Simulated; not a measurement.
# Atoms in Bi₂SiO₅

Bi₂SiO₅ (space group Cmc2₁, No. 36), with a = 15.237 Å, b = 5.490 Å and c = 5.340 Å. Cell and atoms were relaxed with r²SCAN.

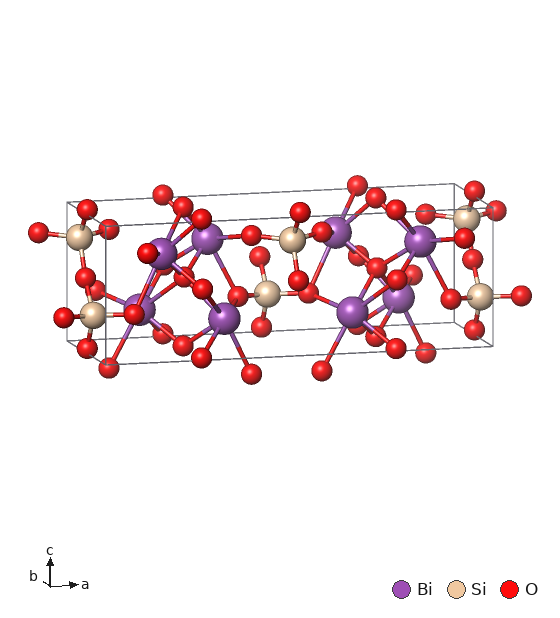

The frame is the conventional cell. Atoms beyond the cell are drawn where they complete the neighbours of those inside.

Around each Bi lie six O, 2.16–2.55 Å away. Each Si has four O neighbours, 1.61–1.67 Å away, at the corners of a tetrahedron. The SiO₄ tetrahedra share corners with one another. The bonds link all atoms into one three-dimensional net.

With 4 formula units in a cell of 446.7 Å³ the density is 7.82 g/cm³. The structure is taken as given: this run doesn't tell whether it is the form that the compound takes at room conditions.

Run time: 2.9 min on 4 threads of Arm Neoverse V1, shared host (cell relaxation, r2SCAN, SiBi2O5, 16 atoms, k-mesh 5×5×5, cutoff 500 eV).
